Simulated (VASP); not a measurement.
# Electron bands of MgF₂, by element

Sellaite (MgF₂) in the tetragonal space group P4₂/mnm, with a = 4.562 Å and c = 3.011 Å. An LDA calculation by VASP (5 × 5 × 8 k-points). The size of the dots shows how much of each state lies on each element, as shares of the weight projected on atoms.

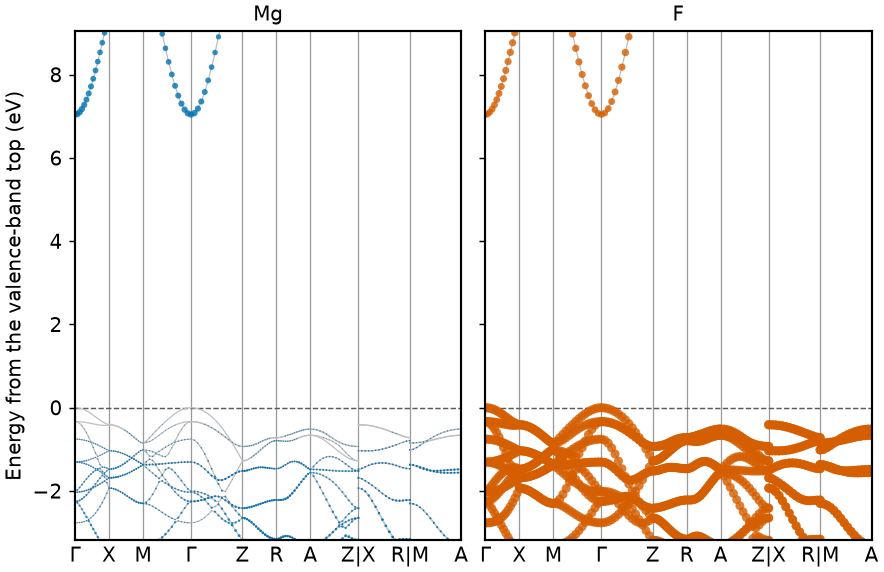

At the valence-band top, at Γ, nearly all of the weight lies on F. At the conduction-band bottom, at Γ, 52 % of the weight lies on F and 48 % on Mg. Both band edges lie at Γ on this path. The gap is 7.04 eV and direct on this path, to within 0.01 eV. LDA as a rule gives too small a gap, so the measured one is probably larger.

Run time: 17 s on 4 MPI ranks of AMD EPYC 9R45 (Zen 5), shared host (VASP, SCF and bands, LDA, MgF2, 6 atoms, k-mesh 5×5×8, cutoff 520 eV).
